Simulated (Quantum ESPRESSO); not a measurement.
# CrPbO3: orders under volume

Wanted: the trend of the moments of CrPbO3 with volume.

Program: Quantum ESPRESSO 7.5. Level of theory: PBE with U = 3.5 eV on Cr d (ortho-atomic projectors); plane waves with GBRV 1.5 PBE potentials, no spin-orbit coupling. Results are calculated unless marked as measured.

### 1. Set-up

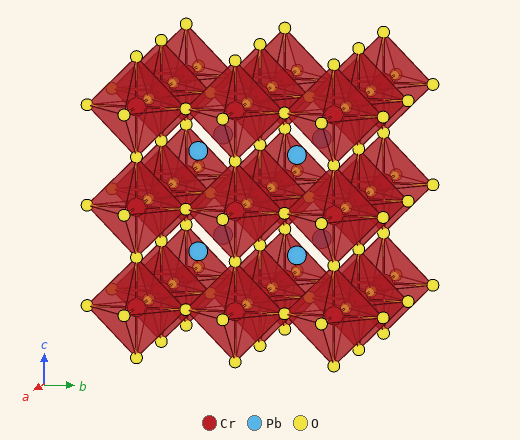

The cell as given, slightly off an axis (chromium red, lead blue, oxygen yellow). 2×2×2 cells are drawn. Some periodic images of atoms are drawn too.

The cell comes from Materials Project 2023-11-01, a database of computed structures, and need not be the stable phase.

### 2. Volume 0.92, ferro +

All lengths scale alike; the factor is that of the volume. Atoms keep their fractional places. Seeded atoms are those given a starting moment.

Input file pw.in:

```
&CONTROL
  calculation = 'scf'
  prefix = 'pwscf'
  outdir = './tmp'
  pseudo_dir = './pseudo'
  disk_io = 'nowf'
  tprnfor = .true.
  tstress = .true.
/
&SYSTEM
  ibrav = 0
  nat = 5
  ntyp = 3
  ecutwfc = 40
  ecutrho = 280
  nbnd = 34
  occupations = 'smearing'
  smearing = 'fd'
  degauss = 0.00367493
  nspin = 2
  starting_magnetization(1) = 0.2143
  starting_magnetization(2) = 0
  starting_magnetization(3) = 0
/
&ELECTRONS
  conv_thr = 1d-08
  electron_maxstep = 150
  mixing_beta = 0.3
/
ATOMIC_SPECIES
Cr     51.9961 cr_pbe_v1.5.uspp.F.UPF
Pb    207.2000 pb_pbe_v1.uspp.F.UPF
O      15.9990 o_pbe_v1.2.uspp.F.UPF
CELL_PARAMETERS bohr
   7.3722908307    0.0000000000    0.0000000000
   0.0000000000    7.3722908307    0.0000000000
   0.0000000000    0.0000000000    7.3722908307
ATOMIC_POSITIONS crystal
Cr      0.0000000000    0.0000000000    0.0000000000
Pb      0.5000000000    0.5000000000    0.5000000000
O       0.0000000000    0.0000000000    0.5000000000
O       0.0000000000    0.5000000000    0.0000000000
O       0.5000000000    0.0000000000    0.0000000000
K_POINTS automatic
6 6 6 0 0 0
HUBBARD {ortho-atomic}
U Cr-3d 3.5000
```

On the command line:

```
$ OMP_NUM_THREADS=1 mpirun -n 2 pw.x -nk 2 -in pw.in > pw.out
```

Output:

```text
Program PWSCF v.7.5 starts

     Message from routine setup:
     using ibrav=0 with symmetry is DISCOURAGED, use correct ibrav instead

     K-points division:     npool     =       2
     Subspace diagonalization in iterative solution of the eigenvalue problem:

     bravais-lattice index     =            0
     lattice parameter (alat)  =       7.3723  a.u.
     unit-cell volume          =     400.6890 (a.u.)^3
     number of atoms/cell      =            5
     number of atomic types    =            3
     number of electrons       =        46.00
     number of Kohn-Sham states=           34
     kinetic-energy cutoff     =      40.0000  Ry
     charge density cutoff     =     280.0000  Ry
     scf convergence threshold =      1.0E-08
     mixing beta               =       0.3000
     number of iterations used =            8  plain     mixing
     Exchange-correlation= SLA  PW   PBE  PBE
                           (   1   4   3   4   0   0   0)
     Hubbard projectors: ortho-atomic
     Hubbard parameters of DFT+U (Dudarev formulation) in eV:
     U(Cr-3d) =  3.5000

     Internal variables: lda_plus_u =T, lda_plus_u_kind = 0

     Internal variables: orbital_resolved =F, hub_pot_fix =F, apply_U = F

     celldm(1)=   7.372291  celldm(2)=   0.000000  celldm(3)=   0.000000
     celldm(4)=   0.000000  celldm(5)=   0.000000  celldm(6)=   0.000000

     crystal axes: (cart. coord. in units of alat)
               a(1) = (   1.000000   0.000000   0.000000 )
               a(2) = (   0.000000   1.000000   0.000000 )
               a(3) = (   0.000000   0.000000   1.000000 )

     reciprocal axes: (cart. coord. in units 2 pi/alat)
               b(1) = (  1.000000  0.000000  0.000000 )
               b(2) = (  0.000000  1.000000  0.000000 )
               b(3) = (  0.000000  0.000000  1.000000 )

     PseudoPot. # 1 for Cr read from file:
     cr_pbe_v1.5.uspp.F.UPF
     Pseudo is Ultrasoft + core correction, Zval = 14.0

     PseudoPot. # 2 for Pb read from file:
     pb_pbe_v1.uspp.F.UPF
     Pseudo is Ultrasoft + core correction, Zval = 14.0

     PseudoPot. # 3 for O  read from file:
     o_pbe_v1.2.uspp.F.UPF
     Pseudo is Ultrasoft + core correction, Zval =  6.0

     atomic species   valence    mass     pseudopotential
     Cr               14.00    51.99610     Cr( 1.00)
     Pb               14.00   207.20000     Pb( 1.00)
     O                 6.00    15.99900     O ( 1.00)

     Starting magnetic structure
     atomic species   magnetization
     Cr              0.214
     Pb              0.000
     O               0.000

     48 Sym. Ops., with inversion, found

   Cartesian axes

     site n.     atom                  positions (alat units)
         1        Cr     tau(   1) = (   0.0000000   0.0000000   0.0000000  )
         2        Pb     tau(   2) = (   0.5000000   0.5000000   0.5000000  )
         3        O      tau(   3) = (   0.0000000   0.0000000   0.5000000  )
         4        O      tau(   4) = (   0.0000000   0.5000000   0.0000000  )
         5        O      tau(   5) = (   0.5000000   0.0000000   0.0000000  )

     number of k points=    20  Fermi-Dirac smearing, width (Ry)=  0.0037
                       cart. coord. in units 2pi/alat
        k(    1) = (   0.0000000   0.0000000   0.0000000), wk =   0.0046296
        k(    2) = (   0.0000000   0.0000000   0.1666667), wk =   0.0277778
        k(    3) = (   0.0000000   0.0000000   0.3333333), wk =   0.0277778
        k(    4) = (   0.0000000   0.0000000  -0.5000000), wk =   0.0138889
        k(    5) = (   0.0000000   0.1666667   0.1666667), wk =   0.0555556
        [... 15 further k-points ...]

     Dense  grid:    31559 G-vectors     FFT dimensions: (  40,  40,  40)

     Smooth grid:    13613 G-vectors     FFT dimensions: (  30,  30,  30)

     Check: negative core charge=   -0.000005
     Generating pointlists ...
     new r_m :   0.2063 (alat units)  1.5205 (a.u.) for type    1
     new r_m :   0.2917 (alat units)  2.1504 (a.u.) for type    2
     new r_m :   0.2063 (alat units)  1.5205 (a.u.) for type    3

     Initial potential from superposition of free atoms

     starting charge      44.9976, renormalised to      46.0000

     negative rho (up, down):  9.830E-03 9.392E-03

     STARTING HUBBARD OCCUPATIONS:

     =================== HUBBARD OCCUPATIONS ===================
     ------------------------ ATOM    1 ------------------------
     Tr[ns(  1)] (up, down, total) =   3.40000  0.00000  3.40000
     Atomic magnetic moment for atom   1 =   3.40000
     [... lines left out ...]
     Number of occupied Hubbard levels =    3.4000

     Atomic wfc used for Hubbard projectors are orthogonalized

     Starting wfcs are   31 randomized atomic wfcs +    3 random wfcs

     Self-consistent Calculation

     iteration #  1     ecut=    40.00 Ry     beta= 0.30
     Davidson diagonalization with overlap
     ethr =  1.00E-02,  avg # of iterations =  4.7

     =================== HUBBARD OCCUPATIONS ===================
     ------------------------ ATOM    1 ------------------------
     Tr[ns(  1)] (up, down, total) =   2.71026  0.43058  3.14085
     Atomic magnetic moment for atom   1 =   2.27968
     [... lines left out ...]
     Number of occupied Hubbard levels =    3.1408

     negative rho (up, down):  8.949E-03 9.248E-03

     total energy              =    -436.08615966 Ry
     estimated scf accuracy    <       1.72098418 Ry

     total magnetization       =     2.00 Bohr mag/cell
     absolute magnetization    =     2.48 Bohr mag/cell

     iteration #  2     ecut=    40.00 Ry     beta= 0.30
     Davidson diagonalization with overlap
     ethr =  3.74E-03,  avg # of iterations =  1.9

     negative rho (up, down):  8.463E-03 9.233E-03

     total energy              =    -436.27401373 Ry
     estimated scf accuracy    <       1.26653249 Ry

     total magnetization       =     2.66 Bohr mag/cell
     absolute magnetization    =     3.17 Bohr mag/cell

     [... further iterations left out ...]

     iteration # 12     ecut=    40.00 Ry     beta= 0.30
     Davidson diagonalization with overlap
     ethr =  2.94E-10,  avg # of iterations =  3.4

     negative rho (up, down):  7.793E-03 1.092E-02

     total energy              =    -436.47176705 Ry
     estimated scf accuracy    <       0.00000005 Ry

     total magnetization       =     2.01 Bohr mag/cell
     absolute magnetization    =     3.15 Bohr mag/cell

     iteration # 13     ecut=    40.00 Ry     beta= 0.30
     Davidson diagonalization with overlap
     ethr =  1.17E-10,  avg # of iterations =  2.0

     negative rho (up, down):  7.794E-03 1.092E-02

     Magnetic moment per site  (integrated on atomic sphere of radius R)
     atom   1 (R=0.206)  charge= 10.7307  magn=  2.1365
     atom   2 (R=0.292)  charge= 11.1375  magn= -0.0494
     atom   3 (R=0.206)  charge=  5.3411  magn= -0.1612
     atom   4 (R=0.206)  charge=  5.3411  magn= -0.1612
     atom   5 (R=0.206)  charge=  5.3411  magn= -0.1612

     End of self-consistent calculation

     =================== HUBBARD OCCUPATIONS ===================
     ------------------------ ATOM    1 ------------------------
     Tr[ns(  1)] (up, down, total) =   3.32698  0.72525  4.05224
     Atomic magnetic moment for atom   1 =   2.60173
     [... lines left out ...]
     Number of occupied Hubbard levels =    4.0522

     [... lines left out ...]
     the Fermi energy is    11.1570 ev

!    total energy              =    -436.47176720 Ry
     estimated scf accuracy    <          2.3E-09 Ry
     smearing contrib. (-TS)   =      -0.00143979 Ry
     internal energy E=F+TS    =    -436.47032741 Ry

     The total energy is F=E-TS. E is the sum of the following terms:
     one-electron contribution =    -123.48476839 Ry
     hartree contribution      =      93.11042873 Ry
     xc contribution           =    -107.74543717 Ry
     ewald contribution        =    -298.51956128 Ry
     Hubbard energy            =       0.16901071 Ry

     total magnetization       =     2.01 Bohr mag/cell
     absolute magnetization    =     3.16 Bohr mag/cell

     convergence has been achieved in  13 iterations

     negative rho (up, down):  7.794E-03 1.092E-02

     Forces acting on atoms (cartesian axes, Ry/au):

     atom    1 type  1   force =     0.00000000    0.00000000    0.00000000
     atom    2 type  2   force =     0.00000000    0.00000000    0.00000000
     atom    3 type  3   force =     0.00000000    0.00000000    0.00000000
     atom    4 type  3   force =     0.00000000    0.00000000    0.00000000
     atom    5 type  3   force =     0.00000000    0.00000000    0.00000000

     Total force =     0.000000     Total SCF correction =     0.000000

     Computing stress (Cartesian axis) and pressure

     negative rho (up, down):  7.794E-03 1.092E-02
          total   stress  (Ry/bohr**3)                   (kbar)     P=        6.00
   0.00004076   0.00000000   0.00000000            6.00        0.00        0.00
   0.00000000   0.00004076   0.00000000            0.00        6.00        0.00
   0.00000000   0.00000000   0.00004076            0.00        0.00        6.00

=------------------------------------------------------------------------------=
   JOB DONE.
=------------------------------------------------------------------------------=
```

It took 20 s on 2 MPI ranks of Intel Xeon 6975P-C (Granite Rapids), shared host; peak memory 0.34 GiB.

Spin moment in the atom's sphere by atom:

| atom | spin moment in the atom's sphere (μB) |
| --- | --- |
| Cr1 | 2.14 |
| Pb2 | -0.05 |
| O3 | -0.16 |
| O4 | -0.16 |
| O5 | -0.16 |

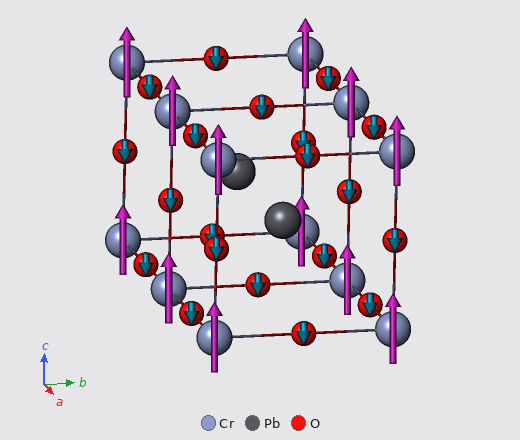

Spin moment in the atom's sphere as arrows, the longest 2.14 μB. Up and down stand for the sign. Arrows give size and sign along the axis of quantisation, drawn up and down the page. Each arrow also spans its atom, so small moments look longer than they are. The two directions have two colours. 2×1×1 cells are drawn. Some periodic images of atoms are drawn too.

This step gave:

```yaml
smearing_term_ts: 0.01959 eV
pressure: 0.5996 GPa
magnetization: 2.014 μB
absolute_magnetization: 3.156 μB
final_state: ferromagnetic
```

### 3. Volume 0.92, antiferro q=(0,0,1/2) +-

The wavevector q is in fractions of the reciprocal vectors of the crystal's primitive cell, as the cells of these inputs are built from it; moments change sign between cells as cos(2π q·R).

Input file pw.in:

```
&CONTROL
  calculation = 'scf'
  prefix = 'pwscf'
  outdir = './tmp'
  pseudo_dir = './pseudo'
  disk_io = 'nowf'
  tprnfor = .true.
  tstress = .true.
/
&SYSTEM
  ibrav = 0
  nat = 10
  ntyp = 4
  ecutwfc = 40
  ecutrho = 280
  nbnd = 60
  occupations = 'smearing'
  smearing = 'fd'
  degauss = 0.00367493
  nspin = 2
  starting_magnetization(1) = 0.2143
  starting_magnetization(2) = -0.2143
  starting_magnetization(3) = 0
  starting_magnetization(4) = 0
/
&ELECTRONS
  conv_thr = 2d-08
  electron_maxstep = 150
  mixing_beta = 0.3
/
ATOMIC_SPECIES
Cr1    51.9961 cr_pbe_v1.5.uspp.F.UPF
Cr2    51.9961 cr_pbe_v1.5.uspp.F.UPF
Pb    207.2000 pb_pbe_v1.uspp.F.UPF
O      15.9990 o_pbe_v1.2.uspp.F.UPF
CELL_PARAMETERS bohr
   7.3722908307    0.0000000000    0.0000000000
   0.0000000000    7.3722908307    0.0000000000
   0.0000000000    0.0000000000   14.7445816613
ATOMIC_POSITIONS crystal
Cr1     0.0000000000    0.0000000000    0.0000000000
Cr2     0.0000000000    0.0000000000    0.5000000000
Pb      0.5000000000    0.5000000000    0.2500000000
Pb      0.5000000000    0.5000000000    0.7500000000
O       0.0000000000    0.0000000000    0.2500000000
O       0.0000000000    0.0000000000    0.7500000000
O       0.0000000000    0.5000000000    0.0000000000
O       0.0000000000    0.5000000000    0.5000000000
O       0.5000000000    0.0000000000    0.0000000000
O       0.5000000000    0.0000000000    0.5000000000
K_POINTS automatic
6 6 3 0 0 0
HUBBARD {ortho-atomic}
U Cr1-3d 3.5000
U Cr2-3d 3.5000
```

Output:

```text
     [... lines left out ...]
Program PWSCF v.7.5 starts
     [... lines left out ...]
     number of atoms/cell      =           10
     [... lines left out ...]
     number of electrons       =        92.00
     number of Kohn-Sham states=           60
     kinetic-energy cutoff     =      40.0000  Ry
     charge density cutoff     =     280.0000  Ry
     scf convergence threshold =      2.0E-08
     [... lines left out ...]
     16 Sym. Ops., with inversion, found
     [... lines left out ...]
     number of k points=    20  Fermi-Dirac smearing, width (Ry)=  0.0037
     [... lines left out ...]
     iteration # 19     ecut=    40.00 Ry     beta= 0.30
     [... lines left out ...]
     Magnetic moment per site  (integrated on atomic sphere of radius R)
     atom   1 (R=0.206)  charge= 10.7268  magn=  2.1131
     atom   2 (R=0.206)  charge= 10.7269  magn= -2.1132
     atom   3 (R=0.292)  charge= 11.1311  magn=  0.0000
     atom   4 (R=0.292)  charge= 11.1311  magn=  0.0000
     atom   5 (R=0.206)  charge=  5.3464  magn=  0.0000
     atom   6 (R=0.206)  charge=  5.3464  magn=  0.0000
     atom   7 (R=0.206)  charge=  5.3407  magn= -0.1237
     atom   8 (R=0.206)  charge=  5.3406  magn=  0.1237
     atom   9 (R=0.206)  charge=  5.3407  magn= -0.1237
     atom  10 (R=0.206)  charge=  5.3406  magn=  0.1237
     [... lines left out ...]
     Tr[ns(  1)] (up, down, total) =   3.30973  0.74276  4.05249
     [... lines left out ...]
     Tr[ns(  2)] (up, down, total) =   0.74275  3.30979  4.05254
     [... lines left out ...]
     the Fermi energy is    11.1930 ev
!    total energy              =    -872.93389666 Ry
     estimated scf accuracy    <       0.00000001 Ry
     smearing contrib. (-TS)   =      -0.00362902 Ry
     [... lines left out ...]
     total magnetization       =    -0.00 Bohr mag/cell
     absolute magnetization    =     5.80 Bohr mag/cell
     convergence has been achieved in  19 iterations
     [... lines left out ...]
     Total force =     0.000006     Total SCF correction =     0.000072
     [... lines left out ...]
          total   stress  (Ry/bohr**3)                   (kbar)     P=        0.28
     [... lines left out ...]
```

It took 1.8 min on 2 MPI ranks; peak memory 0.56 GiB; 3.5 min of CPU time.

Spin moment in the atom's sphere by atom:

```csv
atom,spin moment in the atom's sphere (μB)
Cr1,2.11
Cr2,-2.11
Pb3,0.00
Pb4,0.00
O5,0.00
O6,0.00
O7,-0.12
O8,0.12
O9,-0.12
O10,0.12
```

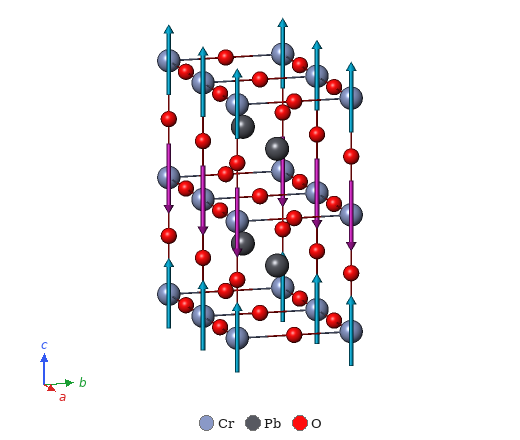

Spin moment in the atom's sphere as arrows, the longest 2.11 μB. Up and down stand for the sign. Arrows give size and sign along the axis of quantisation, drawn up and down the page. The two directions have two colours. 2×1×1 cells are drawn. Some periodic images of atoms are drawn too.

Read from the output:

```yaml
smearing_term_ts: 0.04938 eV
pressure: 0.028 GPa
magnetization: 0 μB
absolute_magnetization: 5.802 μB
final_state: antiferromagnetic
```

### 4. Volume 0.92, no spin polarisation

Input file pw.in:

```
&CONTROL
  calculation = 'scf'
  prefix = 'pwscf'
  outdir = './tmp'
  pseudo_dir = './pseudo'
  disk_io = 'nowf'
  tprnfor = .true.
  tstress = .true.
/
&SYSTEM
  ibrav = 0
  nat = 5
  ntyp = 3
  ecutwfc = 40
  ecutrho = 280
  nbnd = 32
  occupations = 'smearing'
  smearing = 'fd'
  degauss = 0.00367493
/
&ELECTRONS
  conv_thr = 1d-08
  electron_maxstep = 150
  mixing_beta = 0.3
/
ATOMIC_SPECIES
Cr     51.9961 cr_pbe_v1.5.uspp.F.UPF
Pb    207.2000 pb_pbe_v1.uspp.F.UPF
O      15.9990 o_pbe_v1.2.uspp.F.UPF
CELL_PARAMETERS bohr
   7.3722908307    0.0000000000    0.0000000000
   0.0000000000    7.3722908307    0.0000000000
   0.0000000000    0.0000000000    7.3722908307
ATOMIC_POSITIONS crystal
Cr      0.0000000000    0.0000000000    0.0000000000
Pb      0.5000000000    0.5000000000    0.5000000000
O       0.0000000000    0.0000000000    0.5000000000
O       0.0000000000    0.5000000000    0.0000000000
O       0.5000000000    0.0000000000    0.0000000000
K_POINTS automatic
6 6 6 0 0 0
HUBBARD {ortho-atomic}
U Cr-3d 3.5000
```

Output:

```text
     [... lines left out ...]
Program PWSCF v.7.5 starts
     [... lines left out ...]
     number of atoms/cell      =            5
     [... lines left out ...]
     number of electrons       =        46.00
     number of Kohn-Sham states=           32
     kinetic-energy cutoff     =      40.0000  Ry
     charge density cutoff     =     280.0000  Ry
     scf convergence threshold =      1.0E-08
     [... lines left out ...]
     48 Sym. Ops., with inversion, found
     [... lines left out ...]
     number of k points=    20  Fermi-Dirac smearing, width (Ry)=  0.0037
     [... lines left out ...]
     iteration # 12     ecut=    40.00 Ry     beta= 0.30
     [... lines left out ...]
     Tr[ns(  1)] =   4.16139
     [... lines left out ...]
     the Fermi energy is    12.3048 ev
!    total energy              =    -436.34084192 Ry
     estimated scf accuracy    <          6.1E-09 Ry
     smearing contrib. (-TS)   =      -0.00362687 Ry
     [... lines left out ...]
     convergence has been achieved in  12 iterations
     [... lines left out ...]
     Total force =     0.000000     Total SCF correction =     0.000000
     [... lines left out ...]
          total   stress  (Ry/bohr**3)                   (kbar)     P=      -54.37
     [... lines left out ...]
```

Run time: 11 s. Hardware: 2 MPI ranks; peak memory 0.31 GiB.

Read from the output:

```yaml
smearing_term_ts: 0.04935 eV
pressure: -5.438 GPa
final_state: non-magnetic (no spin polarisation)
```

(Part 1 of 2 ends here.)

[Logs and program files are shortened in this print: banners, set-up blocks, solver, clock and traceback lines can be left out without a mark of their own.]

[Logs are printed without paths, hosts, clocks, repeated set-up lines and the standing remarks that a program may print on its own settings, such as how far it seeks lower states.]

[Hosts, paths, dates, database ids (printed as entryN), source tags and the programs' standing remarks are cut or masked in the printed files.]

[Where a cell is said to come from a database of computed structures, the database is the Materials Project.]
